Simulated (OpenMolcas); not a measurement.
# Mn⁴⁺: multiconfigurational calculation

Mn⁴⁺, among 3 point charges of −2 e at 2.13 Å, trigonal planar (D3h), whose field is part of the energies. Computed at this level: state-averaged SS-CASPT2, IPEA shift 0.25, imaginary shift 0.1 hartree, closed shells 3s 3p correlated, active space 3 electrons in the shell 3d, basis ANO-RCC-VDZP, DKH2 scalar Hamiltonian, spin-orbit coupling by RASSI with atomic mean-field integrals (OpenMolcas).

### Input
```
&GATEWAY
Coord
1

Mn 0.0 0.0 0.0
Basis=ANO-RCC-VDZP
Group=NoSym
NoMove
AngMom=0.0 0.0 0.0
AMFI
XField
3 Angstrom 0
2.130000 0.000000 0.000000 -2.000000
-1.065000 1.844634 0.000000 -2.000000
-1.065000 -1.844634 0.000000 -2.000000
&SEWARD
&RASSCF
FileOrb=start.orb
Symmetry=1
Spin=4
nActEl=3 0 0
Inactive=9
Ras2=5
CIRoot=10 10 1
SDav=10
CIMx=300
Iter=120 100
PrWF=0.3
OrbListing=Nothing
MaxOrb=0
>>> COPY $Project.JobIph JOB001
&RASSCF
FileOrb=start.orb
Symmetry=1
Spin=2
nActEl=3 0 0
Inactive=9
Ras2=5
CIRoot=40 40 1
SDav=40
CIMx=300
Iter=120 100
PrWF=0.3
OrbListing=Nothing
MaxOrb=0
>>> COPY $Project.JobIph JOB002
&RASSI
NrOfJobIphs=2 10 40
1 2 3 4 5 6 7 8 9 10
1 2 3 4 5 6 7 8 9 10 11 12 13 14 15 16 17 18 19 20 21 22 23 24 25 26 27
28 29 30 31 32 33 34 35 36 37 38 39 40
IphNames
JOB001
JOB002
EJob
SpinOrbit
DIPRint=1.0
SOCoupling=1000.0
Subsets=2
Property=9
'ANGMOM' 1 'ANGMOM' 2 'ANGMOM' 3 'MLTPL  1' 1 'MLTPL  1' 2 'MLTPL  1' 3
'AMFI' 1 'AMFI' 2 'AMFI' 3
SOProperty=3
'ANGMOM' 1 'ANGMOM' 2 'ANGMOM' 3
>>> COPY JOB001 $Project.JobIph
&CASPT2
Multistate=10 1 2 3 4 5 6 7 8 9 10
NoMult
Frozen=5
IPEA=0.25
Imaginary=0.1
MaxIter=60
WThr=0.0 0.3 0.05
PrWF=0.5
NoMix
>>> COPY JOB002 $Project.JobIph
&CASPT2
Multistate=40 1 2 3 4 5 6 7 8 9 10 11 12 13 14 15 16 17 18 19 20 21 22
23 24 25 26 27 28 29 30 31 32 33 34 35 36 37 38 39 40
NoMult
Frozen=5
IPEA=0.25
Imaginary=0.1
MaxIter=60
WThr=0.0 0.3 0.05
PrWF=0.5
NoMix
```

The file start.orb holds starting orbitals from an earlier step. A driver script formed the levels outside the program, from RASSI's spin-orbit matrix and the CASPT2 energies (for multi-state variants, the effective Hamiltonian), averaged over the components of each term or state. The log and the time are those of the CASPT2 step.

Hardware: 1 thread of Arm Neoverse V2, 24 GiB of memory available, shared host.

Launched with:
```bash
OMP_NUM_THREADS=1 MOLCAS_MEM=1689 MOLCAS_PROJECT=a pymolcas a.inp > a.log  # once for each step of the input, in one work folder
```

### The program's output (extracts)
```
--- CASPT2 ---
Orbital specifications:
      -----------------------

      Symmetry species                           1
                                                 a
      Frozen orbitals                            5
      Inactive orbitals                          4
      Active orbitals                            5
      Secondary orbitals                        20
      Deleted orbitals                           0
      Number of basis functions                 34
Type of calculation                        SS-CASPT2
      Fock operator                              state-specific
      IPEA shift                                 0.25
      Real shift                                 0.00
      Imaginary shift                            0.10
      The input orbitals will be transformed to quasi-canonical
Reference energy:       -1159.5235067648
      E2 (Non-variational):      -0.2309492123
      Shift correction:          -0.0000558111
      E2 (Variational):          -0.2310050234
      Total energy:           -1159.7545117882
      Residual norm:              0.0000002938
      Reference weight:           0.96681
      Contributions to the CASPT2 correlation energy
      Active & Virtual Only:         -0.0119419323
      One Inactive Excited:          -0.1010319640
      Two Inactive Excited:          -0.1179753159
Reference energy:       -1159.5235002873
      E2 (Non-variational):      -0.2309519206
      Shift correction:          -0.0000558032
      E2 (Variational):          -0.2310077237
      Total energy:           -1159.7545080110
      Residual norm:              0.0000002944
      Reference weight:           0.96681
      Contributions to the CASPT2 correlation energy
      Active & Virtual Only:         -0.0119413536
      One Inactive Excited:          -0.1010353082
      Two Inactive Excited:          -0.1179752588
::    CASPT2 Root  1     Total energy:  -1159.75451179
::    CASPT2 Root  2     Total energy:  -1159.75450801
::    CASPT2 Root  3     Total energy:  -1159.74531965
::    CASPT2 Root  4     Total energy:  -1159.74524882
::    CASPT2 Root  5     Total energy:  -1159.74632763
::    CASPT2 Root  6     Total energy:  -1159.74534988
::    CASPT2 Root  7     Total energy:  -1159.74534988
::    CASPT2 Root  8     Total energy:  -1159.68412865
::    CASPT2 Root  9     Total energy:  -1159.65641235
::    CASPT2 Root 10     Total energy:  -1159.65641230
--- CASPT2 ---
Orbital specifications:
      -----------------------

      Symmetry species                           1
                                                 a
      Frozen orbitals                            5
      Inactive orbitals                          4
      Active orbitals                            5
      Secondary orbitals                        20
      Deleted orbitals                           0
      Number of basis functions                 34
Type of calculation                        SS-CASPT2
      Fock operator                              state-specific
      IPEA shift                                 0.25
      Real shift                                 0.00
      Imaginary shift                            0.10
      The input orbitals will be transformed to quasi-canonical
Reference energy:       -1159.4306999979
      E2 (Non-variational):      -0.2387978089
      Shift correction:          -0.0000628580
      E2 (Variational):          -0.2388606669
      Total energy:           -1159.6695606648
      Residual norm:              0.0000002204
      Reference weight:           0.96491
      Contributions to the CASPT2 correlation energy
      Active & Virtual Only:         -0.0139735087
      One Inactive Excited:          -0.1051397755
      Two Inactive Excited:          -0.1196845247
Reference energy:       -1159.4299837547
      E2 (Non-variational):      -0.2389915862
      Shift correction:          -0.0000627096
      E2 (Variational):          -0.2390542958
      Total energy:           -1159.6690380505
      Residual norm:              0.0000002504
      Reference weight:           0.96486
      Contributions to the CASPT2 correlation energy
      Active & Virtual Only:         -0.0139965848
      One Inactive Excited:          -0.1050390941
      Two Inactive Excited:          -0.1199559073
::    CASPT2 Root  1     Total energy:  -1159.66956066
::    CASPT2 Root  2     Total energy:  -1159.66903805
::    CASPT2 Root  3     Total energy:  -1159.66903811
::    CASPT2 Root  4     Total energy:  -1159.66578841
::    CASPT2 Root  5     Total energy:  -1159.66577634
::    CASPT2 Root  6     Total energy:  -1159.66282786
::    CASPT2 Root  7     Total energy:  -1159.66281904
::    CASPT2 Root  8     Total energy:  -1159.65782023
::    CASPT2 Root  9     Total energy:  -1159.65774624
::    CASPT2 Root 10     Total energy:  -1159.64556668
::    CASPT2 Root 11     Total energy:  -1159.64330048
::    CASPT2 Root 12     Total energy:  -1159.64330047
::    CASPT2 Root 13     Total energy:  -1159.64031867
::    CASPT2 Root 14     Total energy:  -1159.64041710
::    CASPT2 Root 15     Total energy:  -1159.64801508
::    CASPT2 Root 16     Total energy:  -1159.64801507
::    CASPT2 Root 17     Total energy:  -1159.62911616
::    CASPT2 Root 18     Total energy:  -1159.62911471
::    CASPT2 Root 19     Total energy:  -1159.64175837
::    CASPT2 Root 20     Total energy:  -1159.64176797
::    CASPT2 Root 21     Total energy:  -1159.63288020
::    CASPT2 Root 22     Total energy:  -1159.61497884
::    CASPT2 Root 23     Total energy:  -1159.61521965
::    CASPT2 Root 24     Total energy:  -1159.62516293
::    CASPT2 Root 25     Total energy:  -1159.62516428
::    CASPT2 Root 26     Total energy:  -1159.62347373
::    CASPT2 Root 27     Total energy:  -1159.60513419
::    CASPT2 Root 28     Total energy:  -1159.60513427
::    CASPT2 Root 29     Total energy:  -1159.55405003
::    CASPT2 Root 30     Total energy:  -1159.55384965
```

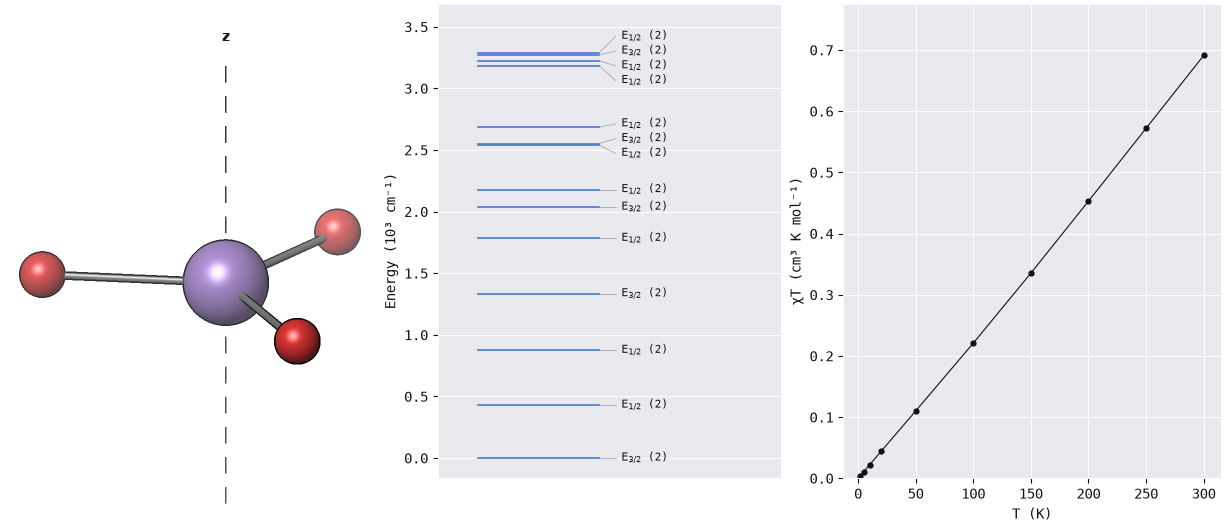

Fig. 1: Mn⁴⁺ (3d³) among 3 point charges of −2 e at 2.13 Å, arranged as: trigonal planar (D3h), with its levels and susceptibility. Labels give the representation in O, Td, D4 or D3 as the site allows (double group for half-integer spin) where it could be assigned and, in brackets, the degeneracy; spin-free states, where drawn, share the zero of the spin-orbit levels. Powder susceptibility by Van Vleck's formula. The ground level is E₃/₂, a Kramers doublet, 100 % from states of spin multiplicity 4. Its principal g values are all close to zero. The next level lies at 429 cm⁻¹ (E₁/₂). χT is close to 0 cm³ K mol⁻¹ at 2 K and 0.691 at 300 K, an effective moment of 2.35 μB.

### Key numbers

- outcome: converged
- energy of the lowest spin-free term: −1159.75451 hartree
- energy of the lowest spin-orbit level: −1159.75774 hartree
- CASPT2 correlation energy: −0.2310 hartree
- largest spread among components of a term: 52.9 cm⁻¹
- lowest reference weight: 0.960
- wall time: 3.3 s

### Remarks

The components of ²E, which symmetry makes degenerate, are split by 53 cm⁻¹ in CASPT2. This is an artefact; the levels of such states rest on averages and are uncertain by about as much. Caveats: point charges lack covalency, field too small at true ligand charges.
